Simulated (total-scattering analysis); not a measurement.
# Isotope substitution in aqueous LiBr, 0.6 mol/kg

The sample is aqueous LiBr, 0.6 mol/kg at 300 K, 906 atoms in a periodic box. The method: classical molecular dynamics, Joung-Cheatham ions (J. Phys. Chem. B 112, 9020 (2008)); SPC/E water (Berendsen, Grigera and Straatsma, J. Phys. Chem. 91, 6269 (1987)). The density is 1.03 g/cm³. All curves are averages over 12.5 ps. F(Q) was worked out twice from the same atoms, with all H as ²H and as ¹H.

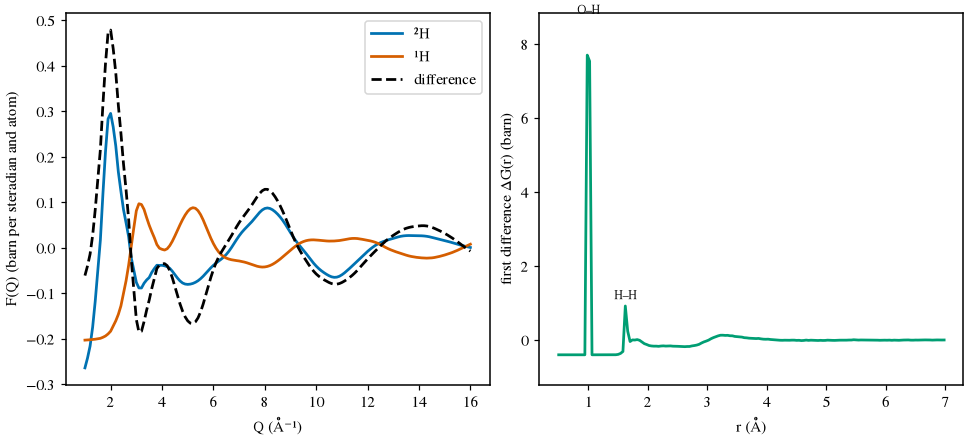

²H scatters neutrons with a length of 6.67 fm, ¹H with −3.74 fm. All other atoms scatter as before, so in the difference of the two F(Q) every pair without H cancels. The right panel shows the same difference by distance, taken straight from the pair functions: a peak at 1.00 Å for O–H and one at 1.63 Å for H–H (two bonds apart in a molecule). The negative length of ¹H turns the waves of its pairs with other elements upside down.

Values given without a source come from calculations.

Run time: 71 s on 1 thread of Arm Neoverse V2, shared host (LAMMPS, dynamics of 21800 steps in all, LiH200BrO100, 906 atoms).
